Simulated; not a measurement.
**Monolayer T-CdI2, strain +3 %: surface electronic structure**

Aim: the bands that angle-resolved photoemission would see on monolayer T-CdI2, strain +3 %, and the vacuum level. Spin–orbit coupling is left out of the bands unless a step names it.

Method: DFT, PBEsol, plane-wave PAW, scalar-relativistic; PAW set soft_1.

## 1. The starting structure

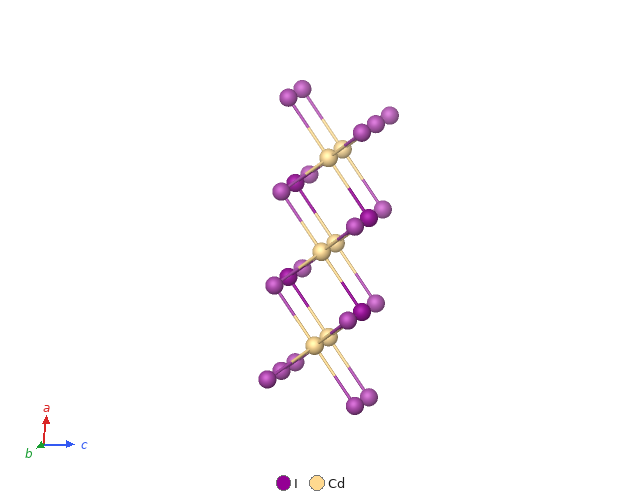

The starting structure, seen from the side, with the c axis across the page (iodine purple, cadmium orange). 2×1×1 cells are drawn. Some periodic images of atoms are drawn too.

The cell holds 3 atoms: 2 I and 1 Cd. Cell: a = 4.371 Å, b = 4.371 Å, c = 18.419 Å, α = 90.0°, β = 90.0°, γ = 120.0°. It derives from CdI2. How the cell was made: sheets cut from a layered crystal; 1 sheet; biaxial strain (%): 3. Regions: L1, 1 atom (1 I); L2, 1 atom (1 Cd); L3, 1 atom (1 I). Vacuum lies along c.

## 2. Relaxation

Levels and vacuum steps follow bond lengths, so the atoms are relaxed first. A dispersion term is on.

Contents of input.yaml:

```yaml
crystal:
  lattice:
    - [4.37132, 0.0, 0.0]
    - [-2.18566, 3.7856741684, 0.0]
    - [0.0, 0.0, 18.4185256]
  atoms:
    - { symbol: I, position: [0.333333333, 0.666666667, 0.592801283] }
    - { symbol: Cd, position: [0.0, 0.0, 0.5] }
    - { symbol: I, position: [0.666666667, 0.333333333, 0.407198717] }
kpoints:
  mp_grid: { grid: [6, 6, 1] }
scf:
  occupations: { method: fermi_dirac, width: 0.02 }
  n_extra_bands: 8
hamiltonian:
  xc: pbesol
  pseudopotentials: { kind: paw, paw: { folder: soft_1 }, xc_functional: pbe }
  dispersion: d3bj
output:
  forces: true
  write_potential: true
  volumetric_format: []
relax:
  f_tol: 0.03
  max_steps: 45
```

The run is started by

```sh
> dft run input.yaml --threads 4 --pin off --max-ram 11264MiB --backend cpu --events-out ev --progress --plain --runs-dir out
```

Numbers of over 12 decimals in the logs are rounded to 6 here.

Log:

```text
scf.n_extra_bands = 8 over 27 filled bands (N_el = 54.0): the run solves 35 bands
Engine: dft, x86_64-unknown-linux-gnu
Pseudopotentials: kind: paw
Pseudopotential: I, paw, valence charge 17, recommended cutoff 420 eV (normal), soft_1/I.paw
Pseudopotential: Cd, paw, valence charge 20, recommended cutoff 420 eV (normal), soft_1/Cd.paw
Functional definition: PBEsol
  exchange = pbesol_x
  correlation = pbesol_c
Crystal: 3 atoms, lattice volume = 304.797 Å³
Basis set: ecut = 420 eV, 5983 PW (Γ), exchange–correlation on 60×60×250 points (8 copies of the dense FFT grid, shifted against one another)
Bands: 35, of which v1, the nominal top of the filled ones, is band 27 counted from 1 (26 counted from 0)
Symmetry: 12 space group operations
Space group: P-3m1 (ITA 164), of the structure as read, at distance tolerance 6.7e-5 Å
k-points: 7 of 36
Non-local potential: I, projectors of the file, l = 0: 2, l = 1: 2, l = 2: 2, l = 3: 1
Non-local potential: Cd, projectors of the file, l = 0: 3, l = 1: 2, l = 2: 2, l = 3: 1
PAW form: soft (Blöchl's): semilocal exchange-correlation on the pseudo side does not see the compensation charge
PAW frozen core: I, regenerated for the run's functional, and the local potential with it (the file was generated under x = pbe(κ = 0.804, μ = 0.219515), c = pbe(β = 0.066725))
PAW frozen core: Cd, regenerated for the run's functional, and the local potential with it (the file was generated under x = pbe(κ = 0.804, μ = 0.219515), c = pbe(β = 0.066725))
PAW one-centre angular grid: I, 590 points (default); XC on 64 Gauss nodes
PAW one-centre angular grid: Cd, 590 points (default); XC on 64 Gauss nodes
Initial density: superposition of atomic densities (neutral atoms: chi_scale 0, normalization atom)
Initial wavefunctions: pseudopotential atomic-orbital guess
Functional: x = pbesol(κ = 0.804, μ = 0.123457), c = pbesol(β = 0.046)
iter 1 solved again at ethr=2.25e-3 eV; its pass at ethr=3.10e-3 eV (dr2=1.21e0 eV) is discarded
SCF iter   1: F=—  HF=-23051.448671 eV  |F-HF|=—  |Δ(HF+E_count)|=         —  Δρ=1.18e-2  dr2=1.16e0  ethr=2.25e-3  ⟨swp⟩=1.1  Hψ=1556  notcnv=0
preconditioner: auto → Resta (q_TF=auto, 2.045 Å⁻¹)  ε∞=1.9  [insulator: Δε(μ)=2.921 eV  Ē_g=11.194 eV  σ=0.020 eV  W_gap=1.00  n_scr=52 (ndim 8)  ℏωp=10.8 eV  f_vac=0.633  D(μ)=0.00/eV (n_scr^D=0)  ε∞_Penn≈1.9  vacuum switching on, ρ_ref=9.1e-3 e/Å³]
SCF iter   2: F=—  HF=-23051.110023 eV  |F-HF|=—  |Δ(HF+E_count)|=   3.39e-1  Δρ=6.07e-3  dr2=9.81e-2  ethr=2.14e-3  ⟨swp⟩=3.6  Hψ=440  notcnv=0
SCF iter   3: F=—  HF=-23051.082891 eV  |F-HF|=—  |Δ(HF+E_count)|=   2.71e-2  Δρ=2.44e-3  dr2=1.75e-2  ethr=1.82e-4  ⟨swp⟩=2.9  Hψ=432  notcnv=0  defer=18
SCF iter   4: F=—  HF=-23051.079850 eV  |F-HF|=—  |Δ(HF+E_count)|=   3.04e-3  Δρ=5.19e-4  dr2=5.32e-4  ethr=3.25e-5  ⟨swp⟩=3.0  Hψ=361  notcnv=0  defer=18
SCF iter   5: F=—  HF=-23051.079995 eV  |F-HF|=—  |Δ(HF+E_count)|=   1.44e-4  Δρ=9.39e-5  dr2=1.76e-5  ethr=9.85e-7  ⟨swp⟩=2.7  Hψ=405  notcnv=0  defer=18
SCF iter   6: F=-23051.079998 eV  HF=-23051.080000 eV  |F-HF|=1.46e-6  |Δ(HF+E_count)|=   5.33e-6  Δρ=2.53e-5  dr2=2.07e-6  ethr=3.25e-8  ⟨swp⟩=11.7  Hψ=2072  notcnv=0
SCF 1 converged in 6 iterations: F = -23051.079998 eV  dr2 = 2.07e-6
  greatest PAW one-centre occupation: 1.000 electrons in one spin orbital (limit 2), on the Cd atom at site 1 (counted from 0), in its partial waves of l = 0
relax step   1: F+E_penalty+E_count = -23051.07999845 eV  Δ(F+E_penalty+E_count) = +0.000e0 eV  max|allowed force component| = 3.702e-1 eV/Å  Δτ_max = 0.0000 Å  (6 SCF iters, dr2 threshold 2.25e-5 eV, accepted)
Initial density: handed on by an earlier stage of this run
Initial wavefunctions: those handed on with the density
iter 1 solved again at ethr=1.31e-5 eV; its pass at ethr=3.10e-3 eV (dr2=7.10e-3 eV) is discarded
SCF iter   1: F=—  HF=-23051.103883 eV  |F-HF|=—  |Δ(HF+E_count)|=         —  Δρ=1.85e-3  dr2=1.05e-2  ethr=1.31e-5  ⟨swp⟩=2.9  Hψ=1133  notcnv=0  defer=17
eigensolver tolerance schedule calibrated: the retry pair's looser diagonalisation under-reported the residual by θ = 0.32 (0.14/decade); ethr = c·dr2/N_el runs at the constant in force after the calibration composes with the one it found (an armed cap, an earlier calibration), c = 5.4e-2
preconditioner: auto → Resta (q_TF=auto, 2.045 Å⁻¹)  ε∞=1.8  [insulator: Δε(μ)=2.643 eV  Ē_g=11.796 eV  σ=0.020 eV  W_gap=1.00  n_scr=52 (ndim 8)  ℏωp=10.8 eV  f_vac=0.650  D(μ)=0.00/eV (n_scr^D=0)  ε∞_Penn≈1.8  vacuum switching on, ρ_ref=1.0e-2 e/Å³]
SCF iter   2: F=—  HF=-23051.101547 eV  |F-HF|=—  |Δ(HF+E_count)|=   2.34e-3  Δρ=8.59e-4  dr2=1.69e-3  ethr=1.05e-5  ⟨swp⟩=3.0  Hψ=320  notcnv=0  defer=17
SCF iter   3: F=—  HF=-23051.101258 eV  |F-HF|=—  |Δ(HF+E_count)|=   2.89e-4  Δρ=2.61e-4  dr2=2.61e-4  ethr=1.69e-6  ⟨swp⟩=2.4  Hψ=382  notcnv=0  defer=17
SCF iter   4: F=—  HF=-23051.101234 eV  |F-HF|=—  |Δ(HF+E_count)|=   2.36e-5  Δρ=6.42e-5  dr2=1.16e-5  ethr=2.60e-7  ⟨swp⟩=3.0  Hψ=462  notcnv=0  defer=17
SCF iter   5: F=-23051.101237 eV  HF=-23051.101238 eV  |F-HF|=1.38e-6  |Δ(HF+E_count)|=   4.56e-6  Δρ=2.95e-5  dr2=2.28e-6  ethr=8.54e-9  ⟨swp⟩=11.3  Hψ=1999  notcnv=0
SCF 2 converged in 5 iterations: F = -23051.101237 eV  dr2 = 2.28e-6
relax step   2: F+E_penalty+E_count = -23051.10123711 eV  Δ(F+E_penalty+E_count) = -2.124e-2 eV  max|allowed force component| = 2.267e-1 eV/Å  Δτ_max = 0.1289 Å  (5 SCF iters, dr2 threshold 8.56e-6 eV, accepted)
SCF iter   1: F=—  HF=-23051.111614 eV  |F-HF|=—  |Δ(HF+E_count)|=         —  Δρ=7.45e-4  dr2=1.44e-3  ethr=3.06e-5  ⟨swp⟩=7.0  Hψ=776  notcnv=0  defer=18
preconditioner: auto → Resta (q_TF=auto, 2.045 Å⁻¹)  ε∞=1.9  [insulator: Δε(μ)=2.594 eV  Ē_g=11.711 eV  σ=0.020 eV  W_gap=1.00  n_scr=52 (ndim 8)  ℏωp=10.8 eV  f_vac=0.644  D(μ)=0.00/eV (n_scr^D=0)  ε∞_Penn≈1.9  vacuum switching on, ρ_ref=9.9e-3 e/Å³]
SCF iter   2: F=—  HF=-23051.111381 eV  |F-HF|=—  |Δ(HF+E_count)|=   2.33e-4  Δρ=3.52e-4  dr2=2.55e-4  ethr=2.66e-6  ⟨swp⟩=2.1  Hψ=343  notcnv=0  defer=18
SCF iter   3: F=—  HF=-23051.111354 eV  |F-HF|=—  |Δ(HF+E_count)|=   2.68e-5  Δρ=8.51e-5  dr2=3.32e-5  ethr=4.73e-7  ⟨swp⟩=2.0  Hψ=318  notcnv=0  defer=18
SCF iter   4: F=-23051.111352 eV  HF=-23051.111352 eV  |F-HF|=9.23e-8  |Δ(HF+E_count)|=   2.62e-6  Δρ=2.48e-5  dr2=2.02e-6  ethr=5.95e-9  ⟨swp⟩=10.0  Hψ=1839  notcnv=0
SCF 3 converged in 4 iterations: F = -23051.111352 eV  dr2 = 2.02e-6
relax step   3: F+E_penalty+E_count = -23051.11135176 eV  Δ(F+E_penalty+E_count) = -1.011e-2 eV  max|allowed force component| = 2.555e-2 eV/Å  Δτ_max = 0.0511 Å  (4 SCF iters, dr2 threshold 3.21e-6 eV, accepted)
iter 1 solved again at ethr=3.75e-9 eV; its pass at ethr=3.10e-3 eV (dr2=2.02e-6 eV) is discarded
SCF iter   1: F=—  HF=-23051.111368 eV  |F-HF|=—  |Δ(HF+E_count)|=         —  Δρ=2.48e-5  dr2=2.02e-6  ethr=3.75e-9  ⟨swp⟩=1.0  Hψ=660  notcnv=0  defer=18
preconditioner: auto → Resta (q_TF=auto, 2.045 Å⁻¹)  ε∞=1.9  [insulator: Δε(μ)=2.586 eV  Ē_g=11.716 eV  σ=0.020 eV  W_gap=1.00  n_scr=52 (ndim 8)  ℏωp=10.8 eV  f_vac=0.644  D(μ)=0.00/eV (n_scr^D=0)  ε∞_Penn≈1.9  vacuum switching on, ρ_ref=1.0e-2 e/Å³]
SCF iter   2: F=—  HF=-23051.111352 eV  |F-HF|=—  |Δ(HF+E_count)|=   1.63e-5  Δρ=1.28e-5  dr2=4.64e-7  ethr=3.75e-9  ⟨swp⟩=2.0  Hψ=304  notcnv=0  defer=18
SCF iter   3: F=—  HF=-23051.111352 eV  |F-HF|=—  |Δ(HF+E_count)|=   2.30e-7  Δρ=5.29e-6  dr2=1.09e-7  ethr=8.60e-10  ⟨swp⟩=2.3  Hψ=291  notcnv=0  defer=18
SCF iter   4: F=-23051.111352 eV  HF=-23051.111352 eV  |F-HF|=1.82e-9  |Δ(HF+E_count)|=   6.26e-8  Δρ=5.85e-7  dr2=1.15e-9  ethr=1.85e-10  ⟨swp⟩=9.6  Hψ=1433  notcnv=0
SCF 4 converged in 4 iterations: F = -23051.111352 eV  dr2 = 1.15e-9
relax step   4: F+E_penalty+E_count = -23051.11135234 eV  Δ(F+E_penalty+E_count) = -5.820e-7 eV  max|allowed force component| = 2.535e-2 eV/Å  Δτ_max = 0.0000 Å  (4 SCF iters, accepted)
NSCF: frozen V_eff on 7 k-points
the band table was solved once a step of the walk had ended and its energy, with any forces and stress, was formed, with the checks that follow a solve (1479 applications of the Hamiltonian). They found nothing against the state; the energy, forces and stress were not computed again (output.eigenvalues in the input reference)
WARN: The input density's exchange-correlation potential varies sharply where the density is thin. Do not read a vacuum level from v_tot or v_xc, or from such a field of the output density. On a cell that repeats whose density bears no net charge and no dipole along the vacuum's axis use v_es (v_loc + v_h of the components); under efield.dipole_correction with no amplitude use v_es + v_field, which holds any external [...]
SCF converged after 4 iterations
Free energy (F): -23051.111352 eV
Harris-Foulkes:  -23051.111352 eV  (|F-HF|=1.82e-9)
Internal energy: -23051.111352 eV  (E = F + TS)
E sigma→0 (E₀):  -23051.111352 eV
Fermi energy:    -0.827538 eV
--- Per-component energies (eV) ---
  E_band       = -1694.903031
  E_kinetic    = 758.141968
  E_local      = -34555.476665  (includes V_loc(G=0)·N_el)
  E_nonlocal   = 359.092120
  E_hartree    = 16687.211697
  E_xc         = -368.619780
  E_vxc        = -415.733299  (∫ρ·V_xc dr)
  E_paw        = -13437.814003  (= ΣΔE_a)
  E_vpaw       = -1215.343844  (= ΣTr[D̂ρ^β])
  E_aug_tail   = -0.004697  (compensation charges beyond the density's cutoff)
  E_ewald      = 7505.788839
  E_disp       = -0.597063  (pairwise vdW)
  E_core_change = 1.166233  (= ΣΔE_core)
  E_smearing   = -0.000000  (= −TS)
  E_closure    = 0.000000  (closes the sum)
  Σ components = -23051.111352   (vs F -23051.111352, Δ=0.00e0)
--- Forces (eV/Å), atoms counted from 1 ---
  atom   1  I      0.00000000     0.00000000    -0.02534803
  atom   2  Cd     0.00000000     0.00000000     0.00000000
  atom   3  I     -0.00000000    -0.00000000     0.02534803
  max |Σ_I F_I| component: 1.85e-17 eV/Å
--- Band table (eV; the first three rows and the last of 7) ---
  k-point 0: bands = [... 23 lower, -2.4459, -2.4459, -2.1772, -2.1772, 0.6415, 2.2232, 3.9643, 3.9643, ... 4 higher]
  k-point 1: bands = [... 23 lower, -2.8039, -2.7185, -2.5243, -2.1282, 1.1345, 2.8788, 3.6475, 4.2469, ... 4 higher]
  k-point 2: bands = [... 23 lower, -3.3103, -3.2961, -2.3977, -2.1899, 0.7943, 3.1101, 4.3056, 4.8909, ... 4 higher]
  k-point 6: bands = [... 23 lower, -4.3183, -3.8863, -2.4759, -2.4759, 1.1977, 4.3802, 4.3802, 5.4982, ... 4 higher]
--- Relaxed structure (4 steps of the walk, 4 accepted, 0 SCFs on fresh bases) ---
  F+E_penalty+E_count = -23051.11135234 eV   max|allowed force component| = 2.535e-2 eV/Å
  atoms:
    - { symbol: I, position: [0.333333, 0.666667, 0.588578] }
    - { symbol: Cd, position: [0, 0, 0.500000] }
    - { symbol: I, position: [0.666667, 0.333333, 0.411422] }
```

It took 18 s on 4 threads of Intel Xeon at 2.50GHz (Skylake/Cascade Lake), shared host; peak memory 0.62 GiB; 36 s of CPU time.

The steps of the relaxation:

| step | energy less that of the first step (eV) | largest force component (eV/Å) |
| --- | --- | --- |
| 1 | 0.0000 | 0.3702 |
| 2 | -0.0212 | 0.2267 |
| 3 | -0.0314 | 0.0255 |
| 4 | -0.0314 | 0.0253 |

The run keeps the 12 symmetry operations that it works with, so distortions that break them were not tested.

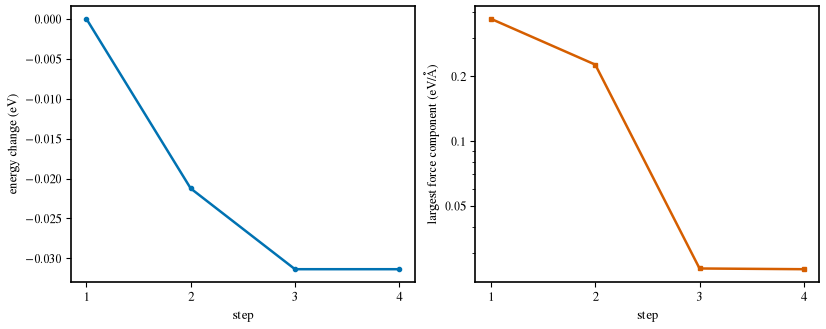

Energy and largest force along the relaxation.

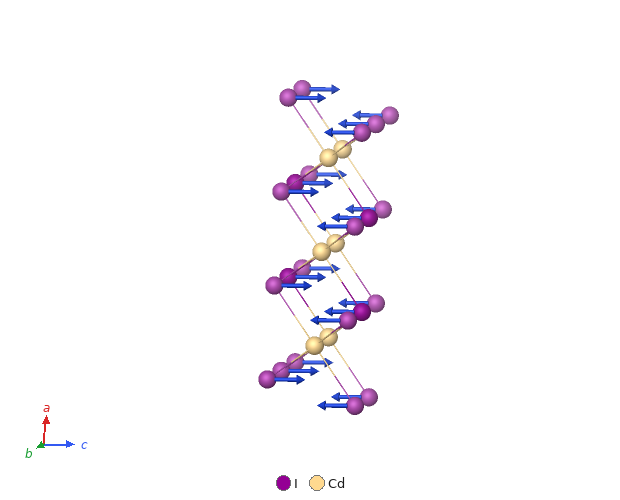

Displacements in the relaxation, exaggerated; the longest in the cell stands for 0.08 Å. 2×1×1 cells are drawn. Some periodic images of atoms are drawn too.

The atoms that moved most (Å):

| atom | dx | dy | dz | length |
| --- | --- | --- | --- | --- |
| I3 | 0.000 | 0.000 | 0.078 | 0.078 |
| I1 | 0.000 | 0.000 | -0.078 | 0.078 |

Final coordinates:

```xyz
3
Lattice="4.3713 0.0000 0.0000 -2.1857 3.7857 0.0000 0.0000 0.0000 18.4185" Properties=species:S:1:pos:R:3
I     0.0000    2.5238   10.8407
Cd    0.0000    0.0000    9.2093
I     2.1857    1.2619    7.5778
```

This step gave:

| Quantity | Value |
| --- | --- |
| free energy | -23051.1114 eV |
| Fermi energy | -0.8275 eV |
| symmetry operations | 12 |
| gap on the k-mesh | 2.586 eV |
| ionisation potential, upper face | 6.525 eV |
| upper vacuum level less the lowest empty level (Kohn–Sham affinity) | 3.939 eV |
| ionisation potential, lower face | 6.525 eV |

The relaxation ends 10 meV an atom lower, with a largest force component of 0.025 eV/Å.

(Part 1 of 2 ends here.)

[Logs are printed without paths, hosts, clocks, repeated set-up lines and the standing remarks that a program may print on its own settings, such as how far it seeks lower states.]

[Hosts, paths, dates, database ids (printed as entryN), source tags and the programs' standing remarks are cut or masked in the printed files.]

[Maps of the electrostatic potential energy from the program leave out the sawtooth potential of an applied field or a dipole correction, so their vacuum need not be flat; work functions include it.]
